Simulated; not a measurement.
# CH₃IOSi: a spread of methods and bases

Aim: run CH₃IOSi under a spread of inputs, and see what each costs and gives.

The runs use an electronic-structure code, Gaussian basis; the settings change from run to run.

### 1 The geometry

The geometry comes from an earlier relaxation with PBE0-D4 in a triple-zeta def2 set; it is a stationary point, not always the lowest conformer. I takes a core potential in def2 sets; no spin-orbit term is included.

7 atoms, charge 0, spin multiplicity 1.

Atoms are counted from 1 here; the program's logs count them from 0.

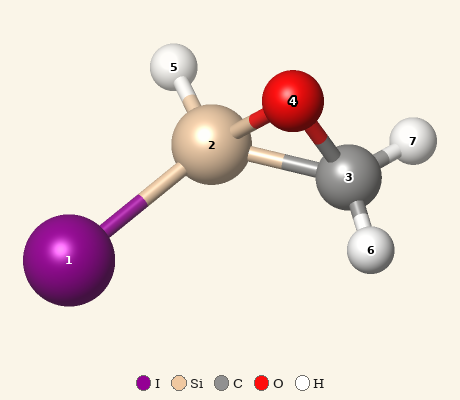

The geometry (iodine purple, silicon light orange, carbon grey, oxygen red, hydrogen white); atoms are numbered from 1 in the order of the file.

Geometry (Å):

```xyz
7
CH3IOSi
I     1.0339   -2.1875   -1.4985
Si   -0.0921   -0.7857    0.1069
C    -0.1364    1.0064   -0.0481
O     0.8000    0.3519    0.9014
H    -1.0409   -1.5846    0.9039
H     0.3775    1.5097   -0.8638
H    -0.8807    1.6217    0.4526
```

### 2 PBE-QIDH/def2-SVP

Options: charge +1, multiplicity 2, atoms shaken by 0.15 Å.

The input, in.yaml:

```yaml
crystal:
  periodic: [false, false, false]
  atoms:
    - {symbol: I, position_ang: [1.041462, -2.126954, -1.492341]}
    - {symbol: Si, position_ang: [-0.078752, -0.638405, 0.131346]}
    - {symbol: C, position_ang: [0.169778, 0.794861, -0.127165]}
    - {symbol: O, position_ang: [0.975430, 0.331181, 1.273902]}
    - {symbol: H, position_ang: [-0.853823, -1.817177, 0.913222]}
    - {symbol: H, position_ang: [0.494036, 1.510882, -0.615835]}
    - {symbol: H, position_ang: [-0.706919, 1.457272, 0.424750]}
basis:
  gaussian: {orbitals: def2-SVP}
total_charge: 1
magnetization: {spin_polarized: true, initial_magnetization: 1}
hamiltonian: {xc: {name: PBE-QIDH}}
```

On the command line:

```sh
> dft run in.yaml --threads 2 --pin off --events-out ev --progress --plain --max-ram 4352MiB
```

The program printed:

```text
Functional definition: PBE-QIDH
  name "PBE-QIDH"
  cite "Brémond, Sancho-García, Pérez-Jiménez & Adamo, J. Chem. Phys. 141, 031101 (2014) doi:10.1063/1.4890314"
  cite "Perdew, Burke & Ernzerhof, Phys. Rev. Lett. 77, 3865 (1996) doi:10.1103/PhysRevLett.77.3865"
  parameter a = 3^(-1/3)
  parameter c = 1/3
  exchange = (1 - a)*pbe_x + a*exact_x
  correlation = (1 - c)*pbe_c + c*(mp2_os + mp2_ss)
925 factors; integrals over basis functions are off by at most 1.1e-3 eV
mean field evaluation 1: about -19059.4331 eV, gradient 4.2e1 eV
mean field evaluation 2: about -19059.4706 eV, gradient 4.2e1 eV
mean field evaluation 4: about -19066.9834 eV, gradient 1.5e1 eV
mean field evaluation 8: about -19068.1266 eV, gradient 4.9e-1 eV
mean field evaluation 16: about -19068.1391 eV, gradient 3.4e-2 eV
mean field evaluation 32: about -19068.1405 eV, gradient 1.2e-3 eV
mean field evaluation 64: about -19068.0849 eV, gradient 2.2e-1 eV
mean field evaluation 96: about -19067.6208 eV, gradient 5.1e0 eV
mean field -19068.30497587 eV, -700.7472829018 hartree, gradient 3.9e-6 eV, S^2 0.767758; 6 other end points of the search recorded, 0 dependent functions left out
11 core orbitals not correlated: weight in the atoms' cores, before any rotation towards them, 1.000 or more for the frozen orbitals, at most 0.000 for the correlated occupied ones
reference -19068.30498467 eV, -700.7472832253 hartree; 17, 16 occupied and 59, 60 virtual orbitals, 925 factors
second order -15.28898601 eV of doubles, -0.00000000 eV of singles
Total energy: -19073.40131334 eV, -700.9345698496 hartree
```

It took 15 s on 2 threads of AMD EPYC 7B13, shared host.

⟨S²⟩ 0.768.

### 3 wB97X/x2c-TZVPPall

This run has atoms shaken by 0.03 Å, a grid of angular degree 11.

The input, in.yaml:

```yaml
crystal:
  periodic: [false, false, false]
  atoms:
    - {symbol: I, position_ang: [0.990654, -2.171063, -1.555794]}
    - {symbol: Si, position_ang: [-0.036771, -0.764758, 0.072987]}
    - {symbol: C, position_ang: [-0.167271, 1.048061, -0.028402]}
    - {symbol: O, position_ang: [0.797978, 0.355207, 0.861666]}
    - {symbol: H, position_ang: [-1.015077, -1.626832, 0.844189]}
    - {symbol: H, position_ang: [0.385480, 1.537129, -0.862582]}
    - {symbol: H, position_ang: [-0.874136, 1.604087, 0.462896]}
basis:
  gaussian: {orbitals: x2c-TZVPPall, final_grid: {core_spheres: 5, valence_spheres: 4, degree: 11}}
hamiltonian: {xc: {name: wB97X}}
output: {forces: true}
```

Launched as before.

The program printed, shortened:

```text
Functional definition: wB97X
  name "wB97X"
  cite "Chai & Head-Gordon, J. Chem. Phys. 128, 084106 (2008) doi:10.1063/1.2834918"
  cite "Becke, J. Chem. Phys. 107, 8554 (1997) doi:10.1063/1.475007"
[...]
  # The coefficients of nought are those of the uniform gas.
[...]
      + exact_x_lr(omega)
[...]
      + integral(e_c_pw_opposite_spin*poly(b97_u_opposite, 1, cos1, cos2, cos3, cos4))
1366 factors; their error is unknown
254 factors; integrals over basis functions are off by at most 8.3e-6 eV
[...]
mean field -204667.46260204 eV, -7521.3905220364 hartree, gradient 5.3e-5 eV, S^2 0.000000; 0 other end points of the search recorded, 0 dependent functions left out
[...]
reference -204667.46258509 eV, -7521.3905214133 hartree; 42, 42 occupied and 164, 164 virtual orbitals, 1366 factors
Total energy: -204667.46258509 eV, -7521.3905214133 hartree
Relativity: scalar
Atom 0 at     0.990654    -2.171063    -1.555794 Å, force     0.233752    -0.074632    -0.247696 eV/Å
Atom 1 at    -0.036771    -0.764758     0.072987 Å, force    -1.743936    -0.555761    -0.015226 eV/Å
Atom 2 at    -0.167271     1.048061    -0.028402 Å, force     2.330555    -1.913465    -2.375768 eV/Å
Atom 3 at     0.797978     0.355207     0.861666 Å, force     0.906296     0.780460     1.043529 eV/Å
Atom 4 at    -1.015077    -1.626832     0.844189 Å, force     0.545335     0.490047    -0.324270 eV/Å
Atom 5 at     0.385480     1.537129    -0.862582 Å, force    -0.677772    -0.138478     0.709909 eV/Å
Atom 6 at    -0.874136     1.604087     0.462896 Å, force    -1.594229     1.411829     1.209523 eV/Å
Dipole moment:    -0.255838    -0.046043    -0.149026 e Å
```

Run time: 7.5 s. Hardware: 2 threads of AMD EPYC 7B13, shared host; peak memory 0.73 GiB.

Largest force 3.839 eV/Å, dipole 1.44 D.

### 4 PBE-QIDH/def2-TZVPD

Set apart from the defaults: high accuracy, the search for lower states set to off.

The input, in.yaml:

```yaml
crystal:
  periodic: [false, false, false]
  atoms:
    - {symbol: I, position_ang: [1.033867, -2.187515, -1.498532]}
    - {symbol: Si, position_ang: [-0.092130, -0.785687, 0.106904]}
    - {symbol: C, position_ang: [-0.136438, 1.006445, -0.048087]}
    - {symbol: O, position_ang: [0.799992, 0.351946, 0.901430]}
    - {symbol: H, position_ang: [-1.040949, -1.584596, 0.903916]}
    - {symbol: H, position_ang: [0.377462, 1.509720, -0.863828]}
    - {symbol: H, position_ang: [-0.880703, 1.621687, 0.452599]}
basis:
  gaussian: {orbitals: def2-TZVPD}
hamiltonian: {xc: {name: PBE-QIDH}}
accuracy: high
scf: {lower_state_search: off}
output: {forces: true}
```

The command is unchanged.

The program printed, shortened:

```text
Functional definition: PBE-QIDH
  name "PBE-QIDH"
  cite "Brémond, Sancho-García, Pérez-Jiménez & Adamo, J. Chem. Phys. 141, 031101 (2014) doi:10.1063/1.4890314"
  cite "Perdew, Burke & Ernzerhof, Phys. Rev. Lett. 77, 3865 (1996) doi:10.1103/PhysRevLett.77.3865"
[...]
3454 factors; integrals over basis functions are off by at most 3.2e-9 eV
[...]
mean field -19090.08478583 eV, -701.5476761551 hartree, gradient 4.0e-8 eV, S^2 0.000000; 0 other end points of the search recorded, 0 dependent functions left out
11 core orbitals not correlated: weight in the atoms' cores, before any rotation towards them, 1.000 or more for the frozen orbitals, at most 0.000 for the correlated occupied ones
reference -19090.08478735 eV, -701.5476762109 hartree; 17, 17 occupied and 178, 178 virtual orbitals, 3454 factors
second order -30.60283411 eV of doubles, -0.00000000 eV of singles
[...]
Total energy: -19100.28573205 eV, -701.9225540144 hartree
Atom 0 at     1.033867    -2.187515    -1.498532 Å, force    -0.098539     0.125876     0.139006 eV/Å
Atom 1 at    -0.092130    -0.785687     0.106904 Å, force     0.072986     0.050685     0.045166 eV/Å
Atom 2 at    -0.136438     1.006445    -0.048087 Å, force    -0.059662    -0.010942    -0.064829 eV/Å
Atom 3 at     0.799992     0.351946     0.901430 Å, force    -0.084306    -0.088605    -0.096868 eV/Å
Atom 4 at    -1.040949    -1.584596     0.903916 Å, force     0.100024     0.076590    -0.098015 eV/Å
Atom 5 at     0.377462     1.509720    -0.863828 Å, force    -0.048023    -0.066413     0.127980 eV/Å
Atom 6 at    -0.880703     1.621687     0.452599 Å, force     0.117520    -0.087192    -0.052441 eV/Å
Dipole moment:    -0.313914    -0.039014    -0.143525 e Å
Checks for a lower state left out: starts, cluster_reference, orbital_swaps, neighbouring_geometries, increment
```

It took 59 s on 2 threads of AMD EPYC 7B13, shared host; peak memory 1.2 GiB.

Largest force 0.212 eV/Å, dipole 1.67 D.

### 5 B2GP-PLYP/def2-mTZVPP

This run has high accuracy, the search for lower states set to light.

Edit in.yaml of step 4 so:

```diff
@@ -11,6 +11,6 @@
 basis:
-  gaussian: {orbitals: def2-TZVPD}
-hamiltonian: {xc: {name: PBE-QIDH}}
+  gaussian: {orbitals: def2-mTZVPP}
+hamiltonian: {xc: {name: B2GP-PLYP}}
 accuracy: high
-scf: {lower_state_search: off}
+scf: {lower_state_search: light}
 output: {forces: true}
```

The command is unchanged.

The program printed, shortened:

```text
Functional definition: B2GP-PLYP
  name "B2GP-PLYP"
  cite "Karton, Tarnopolsky, Lamère, Schatz & Martin, J. Phys. Chem. A 112, 12868 (2008) doi:10.1021/jp801805p"
  cite "Becke, Phys. Rev. A 38, 3098 (1988) doi:10.1103/PhysRevA.38.3098"
  cite "Lee, Yang & Parr, Phys. Rev. B 37, 785 (1988) doi:10.1103/PhysRevB.37.785"
[...]
2383 factors; integrals over basis functions are off by at most 2.9e-8 eV
[...]
mean field -19086.49718903 eV, -701.4158344045 hartree, gradient 3.2e-8 eV, S^2 0.000000; 0 other end points of the search recorded, 0 dependent functions left out
11 core orbitals not correlated: weight in the atoms' cores, before any rotation towards them, 1.000 or more for the frozen orbitals, at most 0.000 for the correlated occupied ones
reference -19086.49720704 eV, -701.4158350661 hartree; 17, 17 occupied and 93, 93 virtual orbitals, 2383 factors
second order -19.18143022 eV of doubles, -0.00000000 eV of singles
[...]
Total energy: -19093.40252191 eV, -701.6696007073 hartree
Atom 0 at     1.033867    -2.187515    -1.498532 Å, force     0.136288    -0.176405    -0.201324 eV/Å
Atom 1 at    -0.092130    -0.785687     0.106904 Å, force    -0.416893    -0.246361     0.246851 eV/Å
Atom 2 at    -0.136438     1.006445    -0.048087 Å, force    -0.325935     0.402316    -0.354631 eV/Å
Atom 3 at     0.799992     0.351946     0.901430 Å, force     0.384839     0.018919     0.367457 eV/Å
Atom 4 at    -1.040949    -1.584596     0.903916 Å, force     0.150169     0.116234    -0.137864 eV/Å
Atom 5 at     0.377462     1.509720    -0.863828 Å, force    -0.047641    -0.047994     0.126901 eV/Å
Atom 6 at    -0.880703     1.621687     0.452599 Å, force     0.119173    -0.066709    -0.047391 eV/Å
Dipole moment:    -0.330059    -0.029232    -0.140770 e Å
```

It took 21 s on 2 threads of AMD EPYC 7B13, shared host; peak memory 0.63 GiB.

Largest force 0.628 eV/Å, dipole 1.73 D.

### 6 SPW92/def2-mTZVP

This run has multiplicity 3, restricted open-shell orbitals, the search for lower states set to off.

Edit in.yaml of step 5 so:

```diff
@@ -11,6 +11,6 @@
 basis:
-  gaussian: {orbitals: def2-mTZVPP}
-hamiltonian: {xc: {name: B2GP-PLYP}}
-accuracy: high
-scf: {lower_state_search: light}
+  gaussian: {orbitals: def2-mTZVP}
+magnetization: {spin_polarized: false, initial_magnetization: 2}
+hamiltonian: {xc: {name: SPW92}}
+scf: {lower_state_search: off}
 output: {forces: true}
```

Same command.

The program printed, shortened:

```text
Functional definition: SPW92
  name "SPW92"
  cite "Dirac, Proc. Camb. Phil. Soc. 26, 376 (1930) doi:10.1017/S0305004100016108"
  cite "Slater, Phys. Rev. 81, 385 (1951) doi:10.1103/PhysRev.81.385"
  cite "Perdew & Wang, Phys. Rev. B 45, 13244 (1992) doi:10.1103/PhysRevB.45.13244"
[...]
995 factors; their error is unknown
[...]
mean field -19038.35814237 eV, -699.6467570694 hartree, gradient 2.4e-6 eV, S^2 2.000000; 0 other end points of the search recorded, 0 dependent functions left out
[...]
reference -19038.35817757 eV, -699.6467583630 hartree; 29, 27 occupied and 81, 83 virtual orbitals, 995 factors
Total energy: -19038.35817757 eV, -699.6467583630 hartree
Atom 0 at     1.033867    -2.187515    -1.498532 Å, force     1.949739    -2.026784    -1.958608 eV/Å
Atom 1 at    -0.092130    -0.785687     0.106904 Å, force    -1.818550    -2.355921    -0.177079 eV/Å
Atom 2 at    -0.136438     1.006445    -0.048087 Å, force     1.532295     3.166223     1.953130 eV/Å
Atom 3 at     0.799992     0.351946     0.901430 Å, force    -0.671109     1.358815    -0.863595 eV/Å
Atom 4 at    -1.040949    -1.584596     0.903916 Å, force    -0.629928    -0.154398     1.262606 eV/Å
Atom 5 at     0.377462     1.509720    -0.863828 Å, force     0.087328    -0.044856    -0.439967 eV/Å
Atom 6 at    -0.880703     1.621687     0.452599 Å, force    -0.449775     0.056921     0.223513 eV/Å
Dipole moment:    -0.258618     0.368886    -0.045812 e Å
Checks for a lower state left out: stability, starts, cluster_reference, orbital_swaps, neighbouring_geometries, increment
```

Run time: 1.6 s. Hardware: 2 threads of AMD EPYC 7B13, shared host.

Largest force 4.023 eV/Å, dipole 2.18 D.

### 7 SVWN5/STO-3G

Options: charge -1, multiplicity 2.

Edit in.yaml of step 6 so:

```diff
@@ -11,6 +11,5 @@
 basis:
-  gaussian: {orbitals: def2-mTZVP}
-magnetization: {spin_polarized: false, initial_magnetization: 2}
-hamiltonian: {xc: {name: SPW92}}
-scf: {lower_state_search: off}
-output: {forces: true}
+  gaussian: {orbitals: STO-3G}
+total_charge: -1
+magnetization: {spin_polarized: true, initial_magnetization: 1}
+hamiltonian: {xc: {name: SVWN5}}
```

Same command.

The program printed:

```text
Functional definition: SVWN5
  name "SVWN5"
  cite "Dirac, Proc. Camb. Phil. Soc. 26, 376 (1930) doi:10.1017/S0305004100016108"
  cite "Slater, Phys. Rev. 81, 385 (1951) doi:10.1103/PhysRev.81.385"
  cite "Vosko, Wilk & Nusair, Can. J. Phys. 58, 1200 (1980) doi:10.1139/p80-159"
  exchange = slater_x
  correlation = vwn5_c
569 factors; integrals over basis functions are off by at most 2.6e-5 eV
mean field evaluation 1: about -197122.5610 eV, gradient 1.3e1 eV
mean field evaluation 2: about -197122.5710 eV, gradient 1.3e1 eV
mean field evaluation 4: about -197123.9987 eV, gradient 6.8e-1 eV
mean field evaluation 8: about -197123.9548 eV, gradient 2.8e-2 eV
mean field evaluation 16: about -197122.3084 eV, gradient 2.4e0 eV
mean field -197123.95478077 eV, -7244.1717227779 hartree, gradient 8.1e-5 eV, S^2 0.750810; 1 other end points of the search recorded, 0 dependent functions left out
reference -197123.95479783 eV, -7244.1717234048 hartree; 43, 42 occupied and 6, 7 virtual orbitals, 569 factors
Total energy: -197123.95479783 eV, -7244.1717234048 hartree
```

Run time: 0.75 s. Hardware: 2 threads of AMD EPYC 7B13, shared host.

⟨S²⟩ 0.751.

### 8 r2SCAN50/def2-TZVPP

Set apart from the defaults: charge -1, multiplicity 2, atoms shaken by 0.08 Å, finite nuclei, D3(BJ) dispersion.

The input, in.yaml:

```yaml
crystal:
  periodic: [false, false, false]
  atoms:
    - {symbol: I, position_ang: [1.115043, -2.184357, -1.516264]}
    - {symbol: Si, position_ang: [-0.025655, -0.799000, 0.070861]}
    - {symbol: C, position_ang: [-0.001103, 1.115346, -0.070161]}
    - {symbol: O, position_ang: [0.782510, 0.472244, 1.048212]}
    - {symbol: H, position_ang: [-0.929773, -1.458526, 0.930959]}
    - {symbol: H, position_ang: [0.483293, 1.523581, -0.873596]}
    - {symbol: H, position_ang: [-0.897346, 1.494776, 0.497944]}
basis:
  gaussian: {orbitals: def2-TZVPP, nuclear_model: gaussian}
total_charge: -1
magnetization: {spin_polarized: true, initial_magnetization: 1}
hamiltonian: {xc: {name: r2SCAN50}, dispersion: d3bj}
```

Launched as before.

The program printed, shortened:

```text
Warning: the engine holds no damping parameters fitted to this dispersion correction and functional, so the run takes those fitted to r2scan50 beside the three-body term, which d3bj leaves out (hamiltonian.dispersion, under Limitations)
Functional definition: r2SCAN50
  name "r2SCAN50"
  cite "Bursch, Neugebauer, Ehlert & Grimme, J. Chem. Phys. 156, 134105 (2022) doi:10.1063/5.0086040"
  cite "Furness, Kaplan, Ning, Perdew & Sun, J. Phys. Chem. Lett. 11, 8208 (2020) doi:10.1021/acs.jpclett.0c02405"
  cite "Furness, Kaplan, Ning, Perdew & Sun, J. Phys. Chem. Lett. 11, 9248 (2020) doi:10.1021/acs.jpclett.0c03077"
  parent r2scan
[...]
1351 factors; their error is unknown
[...]
mean field -19110.54275315 eV, -702.2994925870 hartree, gradient 5.0e-6 eV, S^2 0.761236; 2 other end points of the search recorded, 0 dependent functions left out
reference -19110.54276107 eV, -702.2994928781 hartree; 29, 28 occupied and 167, 168 virtual orbitals, 1351 factors
Total energy: -19110.60540986 eV, -702.3017951789 hartree
```

Run time: 37 s. Hardware: 2 threads of AMD EPYC 7B13, shared host; peak memory 0.98 GiB.

⟨S²⟩ 0.761.

### 9 revPBE/def2-TZVPD

Options: D3(BJ) with three-body dispersion.

The input, in.yaml:

```yaml
crystal:
  periodic: [false, false, false]
  atoms:
    - {symbol: I, position_ang: [1.033867, -2.187515, -1.498532]}
    - {symbol: Si, position_ang: [-0.092130, -0.785687, 0.106904]}
    - {symbol: C, position_ang: [-0.136438, 1.006445, -0.048087]}
    - {symbol: O, position_ang: [0.799992, 0.351946, 0.901430]}
    - {symbol: H, position_ang: [-1.040949, -1.584596, 0.903916]}
    - {symbol: H, position_ang: [0.377462, 1.509720, -0.863828]}
    - {symbol: H, position_ang: [-0.880703, 1.621687, 0.452599]}
basis:
  gaussian: {orbitals: def2-TZVPD}
hamiltonian: {xc: {name: revPBE}, dispersion: d3bjatm}
output: {forces: true}
```

The command is unchanged.

The program printed, shortened:

```text
Functional definition: revPBE
  name "revPBE"
  cite "Zhang & Yang, Phys. Rev. Lett. 80, 890 (1998) doi:10.1103/PhysRevLett.80.890"
  cite "Perdew, Burke & Ernzerhof, Phys. Rev. Lett. 77, 3865 (1996) doi:10.1103/PhysRevLett.77.3865"
[...]
1200 factors; their error is unknown
[...]
mean field -19112.23402834 eV, -702.3616458042 hartree, gradient 1.3e-5 eV, S^2 0.000000; 0 other end points of the search recorded, 0 dependent functions left out
[...]
reference -19112.23409541 eV, -702.3616482687 hartree; 28, 28 occupied and 178, 178 virtual orbitals, 1200 factors
Total energy: -19112.62153225 eV, -702.3758863101 hartree
Atom 0 at     1.033867    -2.187515    -1.498532 Å, force     0.157108    -0.198172    -0.221634 eV/Å
Atom 1 at    -0.092130    -0.785687     0.106904 Å, force    -0.439122    -0.644837    -0.287221 eV/Å
Atom 2 at    -0.136438     1.006445    -0.048087 Å, force    -0.308306     0.365790    -0.302366 eV/Å
Atom 3 at     0.799992     0.351946     0.901430 Å, force     0.804956     0.265150     0.798251 eV/Å
Atom 4 at    -1.040949    -1.584596     0.903916 Å, force    -0.124709    -0.100201     0.127531 eV/Å
Atom 5 at     0.377462     1.509720    -0.863828 Å, force     0.116447     0.132786    -0.233651 eV/Å
Atom 6 at    -0.880703     1.621687     0.452599 Å, force    -0.206374     0.179485     0.119089 eV/Å
Dipole moment:    -0.267472    -0.018429    -0.129933 e Å
```

Wall time 3.6 s (2 threads of AMD EPYC 7B13, shared host).

Largest force 1.164 eV/Å, dipole 1.43 D.

### 10 All runs side by side

| level | charge | multiplicity | geometry | functions | energy (eV) | time |
| --- | --- | --- | --- | --- | --- | --- |
| PBE-QIDH/def2-SVP | 1 | 2 | shaken | 87 | -19073.401 | 15 s |
| wB97X/x2c-TZVPPall | 0 | 1 | shaken | 206 | -204667.463 | 7.5 s |
| PBE-QIDH/def2-TZVPD | 0 | 1 | relaxed | 206 | -19100.286 | 59 s |
| B2GP-PLYP/def2-mTZVPP | 0 | 1 | relaxed | 121 | -19093.403 | 21 s |
| SPW92/def2-mTZVP | 0 | 3 | relaxed | 110 | -19038.358 | 1.6 s |
| SVWN5/STO-3G | -1 | 2 | relaxed | 49 | -197123.955 | 0.75 s |
| r2SCAN50/def2-TZVPP | -1 | 2 | shaken | 196 | -19110.605 | 37 s |
| revPBE/def2-TZVPD | 0 | 1 | relaxed | 206 | -19112.622 | 3.6 s |

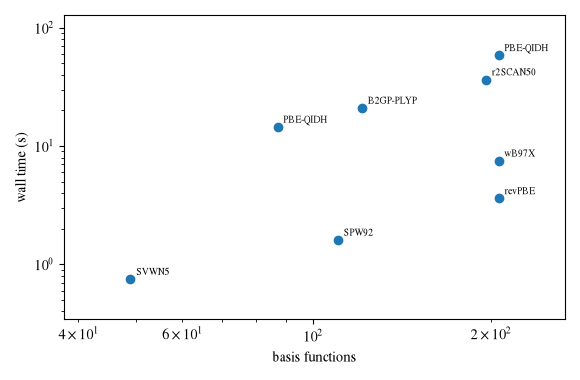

Wall time against the number of basis functions (shared host).

### 11 Results

```
                                         quantity                      value
                                             runs                          8
                                         quickest       SVWN5/STO-3G, 0.75 s
                                          slowest  PBE-QIDH/def2-TZVPD, 59 s
spread of total energies, same state and geometry                    19.2 eV
                  dipole, same state and geometry             1.43 to 1.73 D
```

What this shows: Run time spans a factor of 78, from SVWN5/STO-3G to PBE-QIDH/def2-TZVPD. The jobs differ in tasks and options as well as level. The totals spread over 19 eV; they can't be compared across methods or bases. At the PBE0-D4/def2-TZVP geometry and in the same state, runs without warnings or point charges leave forces up to 1.16 eV/Å (revPBE/def2-TZVPD), against 3.8 eV/Å where the atoms were moved. At that geometry and state the dipole changes by 21 % between the lowest and highest value.
